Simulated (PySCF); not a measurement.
# Single-point calculation of CH₂I

The run: single-point calculation of CH₂I, multiplicity 4, SMILES [CH2]I. Method and program: SVWN5/STO-3G, UKS (PySCF 2.14.0).

The geometry is that of the parent species in another charge or spin state. The geometry comes from this level: PBE0-D4/def2-TZVP.

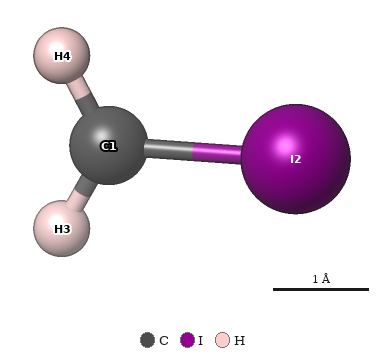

Fig. 1: The structure (ball-and-stick view, seen at a tilt; atoms are numbered from 1 in the order of the input).

**The input (input.py)**
```python
from pyscf import gto, dft

mol = gto.M(
    atom='''
C     -0.133982    -0.319364    -0.347710
I      1.162371     2.034290     2.386535
H     -1.453955     0.417441    -1.714737
H      0.530257    -2.246317    -0.362449
''',
    verbose=4,
    basis='sto-3g',
    spin=3,
    max_memory=1860,
    charge=0,
    unit='bohr',
)

mf = dft.UKS(mol)
mf.xc = 'svwn'
mf.conv_tol = 1e-10
mf.grids.level = 5
mf.kernel()
if not mf.converged:
    mf = mf.newton().run(mf.mo_coeff, mf.mo_occ)

etot = mf.e_tot
print('Final energy', etot)
```

Machine: 1 thread of Arm Neoverse V2, 24 GiB of memory available, shared host.

Command:
```bash
OMP_NUM_THREADS=1 python input.py
```

**What the program printed**
```
PySCF version 2.14.0

[INPUT] num. atoms = 4
[INPUT] num. electrons = 61
[INPUT] charge = 0
[INPUT] spin (= nelec alpha-beta = 2S) = 3
[INPUT] symmetry False subgroup None
[INPUT] Mole.unit = bohr
[INPUT] Symbol           X                Y                Z      unit          X                Y                Z       unit  Magmom
[INPUT]  1 C     -0.070900221073  -0.169000150788  -0.184000208009 AA   -0.133982000000  -0.319364000000  -0.347710000000 Bohr   0.0
[INPUT]  2 I      0.615100243834   1.076499908402   1.262899935063 AA    1.162371000000   2.034290000000   2.386535000000 Bohr   0.0
[INPUT]  3 H     -0.769399851703   0.220900264104  -0.907399743121 AA   -1.453955000000   0.417441000000  -1.714737000000 Bohr   0.0
[INPUT]  4 H      0.280599920331  -1.188699764902  -0.191799750921 AA    0.530257000000  -2.246317000000  -0.362449000000 Bohr   0.0

nuclear repulsion = 109.794916372177
number of shells = 16
number of NR pGTOs = 102
number of NR cGTOs = 34
basis = sto-3g
ecp = {}

******** <class 'pyscf.dft.uks.UKS'> ********
method = UKS
initial guess = minao
damping factor = 0
level_shift factor = 0
DIIS = <class 'pyscf.scf.diis.CDIIS'>
diis_start_cycle = 1
diis_space = 8
diis_damp = 0
SCF conv_tol = 1e-10
SCF conv_tol_grad = None
SCF max_cycles = 50
direct_scf = True
direct_scf_tol = 1e-13
number electrons alpha = 32  beta = 29
XC library pyscf.dft.libxc version 7.0.0
    S. Lehtola, C. Steigemann, M. J.T. Oliveira, and M. A.L. Marques.,  SoftwareX 7, 1–5 (2018)
XC functionals = svwn
    P. A. M. Dirac.,  Math. Proc. Cambridge Philos. Soc. 26, 376 (1930)
    F. Bloch.,  Z. Phys. 57, 545 (1929)
    S. H. Vosko, L. Wilk, and M. Nusair.,  Can. J. Phys. 58, 1200 (1980)
radial grids:
    Treutler-Ahlrichs [JCP 102, 346 (1995); DOI:10.1063/1.469408] (M4) radial grids

becke partition: Becke, JCP 88, 2547 (1988); DOI:10.1063/1.454033
pruning grids: <function nwchem_prune>
grids dens level: 5
symmetrized grids: False
atomic radii adjust function: <function treutler_atomic_radii_adjust>
small_rho_cutoff = 0
Set gradient conv threshold to 1e-05
tot grids = 136880
init E= -6863.70923473031
  alpha nocc = 32  HOMO = -0.208521435677807  LUMO = 0.193598399143751
  beta  nocc = 29  HOMO = -0.567824598551942  LUMO = -0.520526842880402

WARN: HOMO -0.208521435677807 >= LUMO -0.520526842880402

cycle= 1 E= -6884.73121534528  delta_E=  -21  |g|= 0.226  |ddm|= 2.53
  alpha nocc = 32  HOMO = 0.178905593926631  LUMO = 0.410544420824081
  beta  nocc = 29  HOMO = -0.107804915992313  LUMO = -0.0998400123627282

WARN: HOMO 0.178905593926631 >= LUMO -0.0998400123627282

cycle= 2 E= -6884.77884514092  delta_E= -0.0476  |g|= 0.129  |ddm|= 1.09
  alpha nocc = 32  HOMO = 0.151867148615942  LUMO = 0.478273920262153
  beta  nocc = 29  HOMO = -0.16897899816864  LUMO = -0.158545124094238

WARN: HOMO 0.151867148615942 >= LUMO -0.158545124094238

cycle= 3 E= -6884.80509732267  delta_E= -0.0263  |g|= 0.00757  |ddm|= 0.52
  alpha nocc = 32  HOMO = 0.144396583233212  LUMO = 0.473214238490483
  beta  nocc = 29  HOMO = -0.167055857265944  LUMO = -0.158441263258029

WARN: HOMO 0.144396583233212 >= LUMO -0.158441263258029

cycle= 4 E= -6884.80511538719  delta_E= -1.81e-05  |g|= 0.00619  |ddm|= 0.0343
  alpha nocc = 32  HOMO = 0.146019068118987  LUMO = 0.476696439657338
  beta  nocc = 29  HOMO = -0.168294842923278  LUMO = -0.15951261741752

WARN: HOMO 0.146019068118987 >= LUMO -0.15951261741752

cycle= 5 E= -6884.80516948494  delta_E= -5.41e-05  |g|= 0.00111  |ddm|= 0.02
  alpha nocc = 32  HOMO = 0.145810829808934  LUMO = 0.476177796204737
  beta  nocc = 29  HOMO = -0.168104432501207  LUMO = -0.15938474285335

WARN: HOMO 0.145810829808934 >= LUMO -0.15938474285335

cycle= 6 E= -6884.80517140772  delta_E= -1.92e-06  |g|= 7.61e-05  |ddm|= 0.00374
  alpha nocc = 32  HOMO = 0.145781283455228  LUMO = 0.476208401706079
  beta  nocc = 29  HOMO = -0.168110954906835  LUMO = -0.159390111373655

WARN: HOMO 0.145781283455228 >= LUMO -0.159390111373655

cycle= 7 E= -6884.80517141445  delta_E= -6.73e-09  |g|= 2.53e-06  |ddm|= 0.000193
  alpha nocc = 32  HOMO = 0.145781497311143  LUMO = 0.476208564218894
  beta  nocc = 29  HOMO = -0.168111363324414  LUMO = -0.159390537484091

WARN: HOMO 0.145781497311143 >= LUMO -0.159390537484091

cycle= 8 E= -6884.80517141446  delta_E= -9.09e-12  |g|= 3.31e-07  |ddm|= 9.55e-06
  alpha nocc = 32  HOMO = 0.145781455152614  LUMO = 0.476208344256583
  beta  nocc = 29  HOMO = -0.168111275227816  LUMO = -0.159390471682607
```

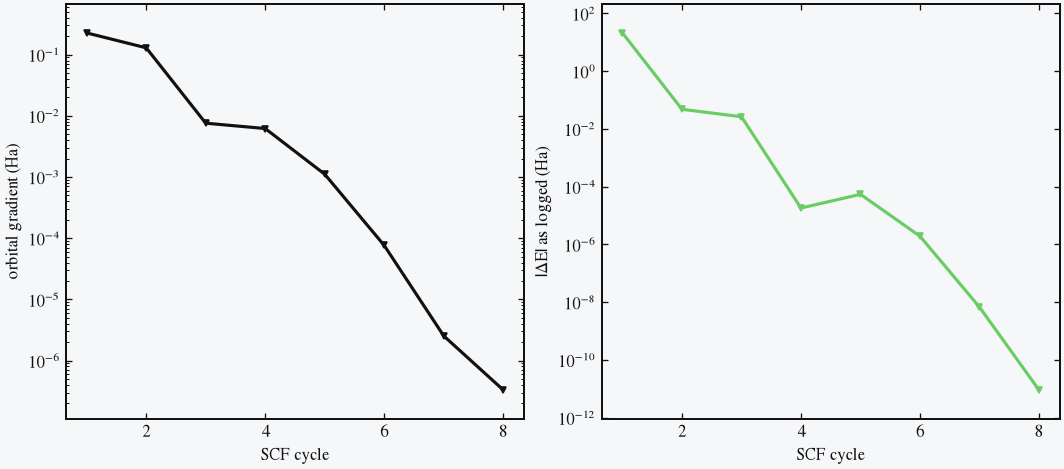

Fig. 2: Convergence of the self-consistent field: orbital gradient and size of the energy change against the SCF cycle. The residual falls at every step.

```
WARN: HOMO 0.145781455152614 >= LUMO -0.159390471682607

Extra cycle  E= -6884.80517141447  delta_E= -6.37e-12  |g|= 2.38e-07  |ddm|= 2.29e-06
converged SCF energy = -6884.80517141447  <S^2> = 3.7526078  2S+1 = 4.0013037
Final energy -6884.805171414467
```

**Summary**

| quantity | value |
| --- | --- |
| outcome | converged |
| total energy | −6884.805171 hartree |
| basis functions | 34 |
| ⟨S²⟩ | 3.753 |
| dipole moment | 0.90 D |
| wall time | 3.3 s |
| peak memory | 0.17 GiB |

**Notes**

The record of the run, not the program, notes: logged alpha LUMO and gap are faulty; no relativistic term for heavy atoms.
